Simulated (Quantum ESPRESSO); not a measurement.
# Bands by layer and vacuum level of monolayer AlClO, part 3 of 7

Wanted: the bands by layer, the work function or ionisation potential, and valence spectra of monolayer AlClO.

Quantum ESPRESSO 7.5; DFT, PBEsol, plane waves, ultrasoft GBRV pseudopotentials, scalar-relativistic.

So far, gap on the k-mesh (eV): step 2 (the crystal that the slab is cut from) 3.41.

### Step 4. Self-consistent run

The self-consistent run comes first.

The input, scf.in:

```
&control
  calculation = 'scf'
  prefix = 'pes'
  outdir = './tmp'
  pseudo_dir = './pp'
  tprnfor = .true.
/
&system
  ibrav = 0
  nat = 6
  ntyp = 3
  ecutwfc = 40.0
  ecutrho = 200.0
  occupations = 'smearing'
  nbnd = 24
  smearing = 'fd'
  degauss = 0.00147
/
&electrons
  conv_thr = 3.6e-08
  mixing_beta = 0.3
  electron_maxstep = 120
  mixing_mode = 'local-TF'
/
ATOMIC_SPECIES
Cl 35.4500 cl_pbesol_v1.4.uspp.F.UPF
Al 26.9815 al_pbesol_v1.uspp.F.UPF
O 15.9990 o_pbesol_v1.2.uspp.F.UPF
CELL_PARAMETERS angstrom
 3.127360910 0.000000000 0.000000000
 0.000000000 3.624096080 0.000000000
 0.000000000 0.000000000 19.602000000
ATOMIC_POSITIONS crystal
Cl 0.500000000 0.500000000 0.627667650
Al 0.000000000 0.500000000 0.542188060
O 0.000000000 0.000000000 0.519932420
O 0.500000000 0.500000000 0.480067580
Al 0.500000000 0.000000000 0.457811940
Cl 0.000000000 0.000000000 0.372332350
K_POINTS automatic
8 8 1 0 0 0
```

Command:

```console
$ OMP_NUM_THREADS=1 mpirun -n 4 pw.x -nk 4 -in scf.in > scf.out
```

Log:

```text
[banner, memory and clock lines left out]
Program PWSCF v.7.5 starts

          URL

     Message from routine setup:
     using ibrav=0 with symmetry is DISCOURAGED, use correct ibrav instead

     G-vector sticks info

     bravais-lattice index     =            0
     lattice parameter (alat)  =       5.9099  a.u.
     unit-cell volume          =    1499.2522 (a.u.)^3
     number of atoms/cell      =            6
     number of atomic types    =            3
     number of electrons       =        32.00
     number of Kohn-Sham states=           24
     kinetic-energy cutoff     =      40.0000  Ry
     charge density cutoff     =     200.0000  Ry
     scf convergence threshold =      3.6E-08
     mixing beta               =       0.3000
     number of iterations used =            8  local-TF  mixing
     Exchange-correlation= SLA  PW   PSX  PSC
                           (   1   4  10   8   0   0   0)

     celldm(1)=   5.909856  celldm(2)=   0.000000  celldm(3)=   0.000000
     celldm(4)=   0.000000  celldm(5)=   0.000000  celldm(6)=   0.000000

     crystal axes: (cart. coord. in units of alat)
               a(1) = (   1.000000   0.000000   0.000000 )
               a(2) = (   0.000000   1.158835   0.000000 )
               a(3) = (   0.000000   0.000000   6.267905 )

     reciprocal axes: (cart. coord. in units 2 pi/alat)
               b(1) = (  1.000000  0.000000  0.000000 )
               b(2) = (  0.000000  0.862935  0.000000 )
               b(3) = (  0.000000  0.000000  0.159543 )

     PseudoPot. # 1 for Cl read from file:
     ./pp/cl_pbesol_v1.4.uspp.F.UPF
     Pseudo is Ultrasoft + core correction, Zval =  7.0
     Generated by new atomic code, or converted to UPF format
     Using radial grid of  909 points,  6 beta functions with:
                l(1) =   0
                l(2) =   0
                l(3) =   1
                l(4) =   1
                l(5) =   2
                l(6) =   2
     Q(r) pseudized with  8 coefficients,  rinner =    1.300   1.300   1.300
                                                       1.300   1.300

     PseudoPot. # 2 for Al read from file:
     ./pp/al_pbesol_v1.uspp.F.UPF
     Pseudo is Ultrasoft + core correction, Zval =  3.0
     Generated by new atomic code, or converted to UPF format
     Using radial grid of  893 points,  3 beta functions with:
                l(1) =   0
                l(2) =   1
                l(3) =   2
     Q(r) pseudized with  8 coefficients,  rinner =    0.900   0.900   0.900
                                                       0.900   0.900

     PseudoPot. # 3 for O  read from file:
     ./pp/o_pbesol_v1.2.uspp.F.UPF
     Pseudo is Ultrasoft + core correction, Zval =  6.0
     Generated by new atomic code, or converted to UPF format
     Using radial grid of  737 points,  5 beta functions with:
                l(1) =   0
                l(2) =   0
                l(3) =   1
                l(4) =   1
                l(5) =   2
     Q(r) pseudized with  8 coefficients,  rinner =    0.900   0.900   0.900
                                                       0.900   0.900

     atomic species   valence    mass     pseudopotential
     Cl                7.00    35.45000     Cl( 1.00)
     Al                3.00    26.98150     Al( 1.00)
     O                 6.00    15.99900     O ( 1.00)

      8 Sym. Ops., with inversion, found ( 4 have fractional translation)

   Cartesian axes

     site n.     atom                  positions (alat units)
         1        Cl     tau(   1) = (   0.5000000   0.5794176   3.9341610  )
         2        Al     tau(   2) = (   0.0000000   0.5794176   3.3983831  )
         3        O      tau(   3) = (   0.0000000   0.0000000   3.2588868  )
         4        O      tau(   4) = (   0.5000000   0.5794176   3.0090178  )
         5        Al     tau(   5) = (   0.5000000   0.0000000   2.8695216  )
         6        Cl     tau(   6) = (   0.0000000   0.0000000   2.3337437  )

     number of k points=    25  Fermi-Dirac smearing, width (Ry)=  0.0015
                       cart. coord. in units 2pi/alat
        k(    1) = (   0.0000000   0.0000000   0.0000000), wk =   0.0312500
        k(    2) = (   0.0000000   0.1078669   0.0000000), wk =   0.0625000
        k(    3) = (   0.0000000   0.2157339   0.0000000), wk =   0.0625000
        k(    4) = (   0.0000000   0.3236008   0.0000000), wk =   0.0625000
        k(    5) = (   0.0000000  -0.4314677   0.0000000), wk =   0.0312500
        k(    6) = (   0.1250000   0.0000000   0.0000000), wk =   0.0625000
        k(    7) = (   0.1250000   0.1078669   0.0000000), wk =   0.1250000
        k(    8) = (   0.1250000   0.2157339   0.0000000), wk =   0.1250000
        k(    9) = (   0.1250000   0.3236008   0.0000000), wk =   0.1250000
        k(   10) = (   0.1250000  -0.4314677   0.0000000), wk =   0.0625000
        k(   11) = (   0.2500000   0.0000000   0.0000000), wk =   0.0625000
        k(   12) = (   0.2500000   0.1078669   0.0000000), wk =   0.1250000
        k(   13) = (   0.2500000   0.2157339   0.0000000), wk =   0.1250000
        k(   14) = (   0.2500000   0.3236008   0.0000000), wk =   0.1250000
        k(   15) = (   0.2500000  -0.4314677   0.0000000), wk =   0.0625000
        k(   16) = (   0.3750000   0.0000000   0.0000000), wk =   0.0625000
        k(   17) = (   0.3750000   0.1078669   0.0000000), wk =   0.1250000
        k(   18) = (   0.3750000   0.2157339   0.0000000), wk =   0.1250000
        k(   19) = (   0.3750000   0.3236008   0.0000000), wk =   0.1250000
        k(   20) = (   0.3750000  -0.4314677   0.0000000), wk =   0.0625000
        k(   21) = (  -0.5000000   0.0000000   0.0000000), wk =   0.0312500
        k(   22) = (  -0.5000000   0.1078669   0.0000000), wk =   0.0625000
        k(   23) = (  -0.5000000   0.2157339   0.0000000), wk =   0.0625000
        k(   24) = (  -0.5000000   0.3236008   0.0000000), wk =   0.0625000
        k(   25) = (  -0.5000000  -0.4314677   0.0000000), wk =   0.0312500

     Dense  grid:    71735 G-vectors     FFT dimensions: (  30,  32, 180)

     Smooth grid:    51229 G-vectors     FFT dimensions: (  24,  30, 150)

     Initial potential from superposition of free atoms

     starting charge      31.9953, renormalised to      32.0000

     negative rho (up, down):  3.140E-02 0.000E+00
     Starting wfcs are   24 randomized atomic wfcs

     per-process dynamical memory:    71.4 Mb

     Self-consistent Calculation

     iteration #  1     ecut=    40.00 Ry     beta= 0.30
     Davidson diagonalization with overlap
     ethr =  1.00E-02,  avg # of iterations =  6.2

[...]
total energy              =    -144.95319506 Ry
     estimated scf accuracy    <       0.00296221 Ry

     iteration #  7     ecut=    40.00 Ry     beta= 0.30
     Davidson diagonalization with overlap
     ethr =  9.26E-06,  avg # of iterations =  2.7

     negative rho (up, down):  3.170E-02 0.000E+00

     total energy              =    -144.95321845 Ry
     estimated scf accuracy    <       0.00117206 Ry

     iteration #  8     ecut=    40.00 Ry     beta= 0.30
     Davidson diagonalization with overlap
     ethr =  3.66E-06,  avg # of iterations =  6.7

     negative rho (up, down):  3.156E-02 0.000E+00

     total energy              =    -144.95328777 Ry
     estimated scf accuracy    <       0.00063707 Ry

     iteration #  9     ecut=    40.00 Ry     beta= 0.30
     Davidson diagonalization with overlap
     ethr =  1.99E-06,  avg # of iterations =  2.0

     negative rho (up, down):  3.143E-02 0.000E+00

     total energy              =    -144.95304397 Ry
     estimated scf accuracy    <       0.00056601 Ry

     iteration # 10     ecut=    40.00 Ry     beta= 0.30
     Davidson diagonalization with overlap
     ethr =  1.77E-06,  avg # of iterations =  5.4

     negative rho (up, down):  3.200E-02 0.000E+00

     total energy              =    -144.95310429 Ry
     estimated scf accuracy    <       0.00017158 Ry

     iteration # 11     ecut=    40.00 Ry     beta= 0.30
     Davidson diagonalization with overlap
     ethr =  5.36E-07,  avg # of iterations =  2.1

     negative rho (up, down):  3.140E-02 0.000E+00

     total energy              =    -144.95316353 Ry
     estimated scf accuracy    <       0.00008130 Ry

     iteration # 12     ecut=    40.00 Ry     beta= 0.30
     Davidson diagonalization with overlap
     ethr =  2.54E-07,  avg # of iterations =  6.9

     negative rho (up, down):  3.127E-02 0.000E+00

     total energy              =    -144.95317360 Ry
     estimated scf accuracy    <       0.00000168 Ry

     iteration # 13     ecut=    40.00 Ry     beta= 0.30
     Davidson diagonalization with overlap
     ethr =  5.25E-09,  avg # of iterations =  3.2

     negative rho (up, down):  3.102E-02 0.000E+00

     total energy              =    -144.95317502 Ry
     estimated scf accuracy    <       0.00000085 Ry

     iteration # 14     ecut=    40.00 Ry     beta= 0.30
     Davidson diagonalization with overlap
     ethr =  2.67E-09,  avg # of iterations =  2.0

     negative rho (up, down):  3.107E-02 0.000E+00

     total energy              =    -144.95317516 Ry
     estimated scf accuracy    <       0.00000017 Ry

     iteration # 15     ecut=    40.00 Ry     beta= 0.30
     Davidson diagonalization with overlap
     ethr =  5.30E-10,  avg # of iterations =  2.4

     negative rho (up, down):  3.113E-02 0.000E+00

     End of self-consistent calculation

          k = 0.0000 0.0000 0.0000 (  6345 PWs)   bands (ev):

   -22.2228 -19.4421 -17.1163 -16.9354  -9.1631  -8.2385  -7.0893  -6.0458
    -5.5021  -5.2122  -4.0404  -4.0234  -3.6524  -3.5853  -3.4190  -3.3947
     2.7471   3.6501   4.1585   4.2635   4.8773   5.3311   5.4814   6.2841

          k = 0.0000 0.1079 0.0000 (  6348 PWs)   bands (ev):

   -22.1280 -19.5512 -17.0984 -16.9178  -9.2846  -7.9304  -6.9919  -6.5222
    -5.5462  -4.8851  -4.3054  -4.1283  -3.8483  -3.6415  -3.4525  -3.3858
     3.0595   3.8110   4.4109   4.4147   5.1220   5.1717   5.5428   6.3798

          k = 0.0000 0.2157 0.0000 (  6374 PWs)   bands (ev):

   -21.8528 -19.8690 -17.0408 -16.8797  -9.3477  -7.3421  -7.3405  -6.7064
    -5.5091  -4.8727  -4.7985  -4.4913  -4.1696  -3.7090  -3.4658  -3.3676
     3.7756   4.1905   4.5856   5.0172   5.0715   5.5868   5.9096   6.6489

          k = 0.0000 0.3236 0.0000 (  6394 PWs)   bands (ev):

   -21.4259 -20.3478 -16.9548 -16.8565  -9.1685  -8.1204  -6.7516  -6.2555
    -5.7727  -5.1414  -5.0958  -5.0568  -4.1667  -3.8689  -3.4254  -3.3598
     4.4412   4.5681   4.5854   5.3459   5.7296   5.9054   6.5322   6.9983

          k = 0.0000-0.4315 0.0000 (  6434 PWs)   bands (ev):

   -20.8987 -20.8987 -16.8813 -16.8813  -8.7463  -8.7463  -6.2548  -6.2548
    -5.6817  -5.6817  -5.1778  -5.1778  -4.0577  -4.0577  -3.3798  -3.3798
     4.6469   4.6469   4.9569   4.9569   6.5898   6.5898   6.8694   6.8694

          k = 0.1250 0.0000 0.0000 (  6348 PWs)   bands (ev):

   -22.1053 -19.5126 -17.0188 -16.8440  -9.0225  -8.2355  -7.2013  -6.2025
[...]
k = 0.1250 0.1079 0.0000 (  6363 PWs)   bands (ev):

[...]
k = 0.1250 0.2157 0.0000 (  6407 PWs)   bands (ev):

[...]
k = 0.1250 0.3236 0.0000 (  6411 PWs)   bands (ev):

[...]
k = 0.1250-0.4315 0.0000 (  6414 PWs)   bands (ev):

[...]
k = 0.2500 0.0000 0.0000 (  6396 PWs)   bands (ev):

[...]
k = 0.2500 0.1079 0.0000 (  6392 PWs)   bands (ev):

[...]
k = 0.2500 0.2157 0.0000 (  6402 PWs)   bands (ev):

[...]
k = 0.2500 0.3236 0.0000 (  6422 PWs)   bands (ev):

[...]
k = 0.2500-0.4315 0.0000 (  6434 PWs)   bands (ev):

[...]
k = 0.3750 0.0000 0.0000 (  6424 PWs)   bands (ev):

[...]
k = 0.3750 0.1079 0.0000 (  6416 PWs)   bands (ev):

[...]
k = 0.3750 0.2157 0.0000 (  6427 PWs)   bands (ev):

[...]
k = 0.3750 0.3236 0.0000 (  6427 PWs)   bands (ev):

[...]
k = 0.3750-0.4315 0.0000 (  6434 PWs)   bands (ev):

[...]
k =-0.5000 0.0000 0.0000 (  6448 PWs)   bands (ev):

[...]
k =-0.5000 0.1079 0.0000 (  6420 PWs)   bands (ev):

[...]
k =-0.5000 0.2157 0.0000 (  6426 PWs)   bands (ev):

[...]
-6.2717  -6.2717  -4.9980  -4.9980  -4.2061  -4.2061  -3.7598  -3.7598
     3.7318   3.7318   5.4223   5.4223   7.2538   7.2538   7.5966   7.5966

          k =-0.5000 0.3236 0.0000 (  6428 PWs)   bands (ev):

   -20.5177 -20.5177 -16.1354 -16.1354  -9.9669  -9.9669  -7.3386  -7.3386
    -6.4130  -6.4130  -4.8269  -4.8269  -4.2177  -4.2177  -3.9573  -3.9573
     3.9302   3.9302   4.6914   4.6914   7.2739   7.2739   7.3946   7.3946

          k =-0.5000-0.4315 0.0000 (  6448 PWs)   bands (ev):

   -20.4868 -20.4868 -16.1097 -16.1097 -10.1819 -10.1819  -7.0123  -7.0123
    -6.6759  -6.6759  -4.8286  -4.8286  -4.2218  -4.2218  -3.9595  -3.9595
     4.0589   4.0589   4.4218   4.4218   7.2310   7.2310   7.2737   7.2737

     the Fermi energy is     0.3188 ev

!    total energy              =    -144.95317518 Ry
     estimated scf accuracy    <       0.00000003 Ry
     smearing contrib. (-TS)   =       0.00000000 Ry
     internal energy E=F+TS    =    -144.95317518 Ry

     The total energy is F=E-TS. E is the sum of the following terms:
     one-electron contribution =    -955.80664590 Ry
     hartree contribution      =     486.91509279 Ry
     xc contribution           =     -42.17115526 Ry
     ewald contribution        =     366.10953318 Ry

     convergence has been achieved in  15 iterations

     negative rho (up, down):  3.113E-02 0.000E+00

     Forces acting on atoms (cartesian axes, Ry/au):

     atom    1 type  1   force =     0.00000000    0.00000000    0.00155651
     atom    2 type  2   force =     0.00000000    0.00000000    0.00053943
     atom    3 type  3   force =     0.00000000    0.00000000    0.00000191
     atom    4 type  3   force =     0.00000000    0.00000000   -0.00000191
     atom    5 type  2   force =     0.00000000    0.00000000   -0.00053943
     atom    6 type  1   force =     0.00000000    0.00000000   -0.00155651

     Total force =     0.002330     Total SCF correction =     0.000081

     XML data file, charge density, pseudopotentials, collected wavefunctions

                                        0.00s GPU  (     566 calls)
```

Elapsed: 28 s, on 4 MPI ranks of Intel Xeon Platinum 8488C (Sapphire Rapids), shared host.

Numbers from this step:

| Item | Value |
| --- | --- |
| free energy | -1972.1884 eV |
| Fermi energy | 0.3188 eV |
| gap on the k-mesh | 5.936 eV |

### Step 5. Planar potential and vacuum level

pp.x writes the bare plus Hartree potential and average.x takes its planar mean, whose flat part in the vacuum is the vacuum level.

The input, pp.in:

```
&inputpp
  prefix = 'pes'
  outdir = './tmp'
  filplot = 'v.dat'
  plot_num = 11
/
```

The input, average.in:

```
1
v.dat
1.0
400
3
3.779
```

Command:

```console
$ OMP_NUM_THREADS=1 pp.x -in pp.in > pp.out
$ OMP_NUM_THREADS=1 average.x < average.in > average.out
```

Log:

```text
[banner, memory and clock lines left out]
Program POST-PROC v.7.5 starts

          URL

     ./tmp/pes.save/

     IMPORTANT: XC functional enforced from input :
     Exchange-correlation= PBESOL
                           (   1   4  10   8   0   0   0)
     Any further DFT definition will be discarded
     Please, verify this is what you really want

     G-vector sticks info

     negative rho (up, down):  3.113E-02 0.000E+00

     Calling punch_plot, plot_num =  11
     Writing data to file  v.dat
     Message from routine chdens:
     namelist plot not found or invalid, exiting
```

Elapsed: 3.5 s, on 1 MPI rank.

This step gave:

```yaml
ionisation_potential_upper_face: 7.832 eV
upper_vacuum_level_less_the_lowest_empty_level_kohn_sham_affinity: 1.897 eV
ionisation_potential_lower_face: 7.832 eV
```

The planar mean, electrostatic potential oscillates, so the rows of the table below give means over windows of 1 Å about each position, cut where the curve ends. Its maxima inside the range that stand out by 2 % of the span (Å: eV): 8.1: 1.54, 9.8: -6.46, 11.5: 1.54. Its minima: 7.3: -8.48, 9.3: -10.1, 10.3: -10.1, 12.3: -8.48.

From the valence-band maximum. The planar mean, electrostatic potential by z; means over each step:

```
z (Å)  planar mean, electrostatic potential (eV)
    0                                       7.83
    1                                       7.83
    2                                       7.83
    3                                       7.83
    4                                       7.83
    5                                       7.81
    6                                       7.12
    7                                      -2.94
    8                                     -0.765
    9                                      -7.11
   10                                      -8.36
   11                                      -3.11
   12                                      -3.99
   13                                       2.73
   14                                       7.66
   15                                       7.83
   16                                       7.83
   17                                       7.83
   18                                       7.83
   19                                       7.83
```

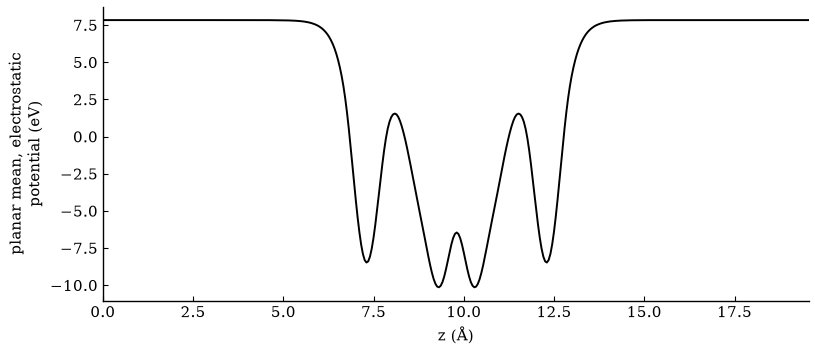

Planar mean, electrostatic potential against z.

(Continued in part 4 of 7.)

[Logs are printed without paths, hosts, clocks, repeated set-up lines and the standing remarks that a program may print on its own settings, such as how far it seeks lower states.]

[Hosts, paths, dates, database ids (printed as entryN), source tags and the programs' standing remarks are cut or masked in the printed files.]

[Maps of the electrostatic potential energy from the unnamed code leave out the sawtooth potential of an applied field or a dipole correction, so their vacuum need not be flat; work functions include it.]
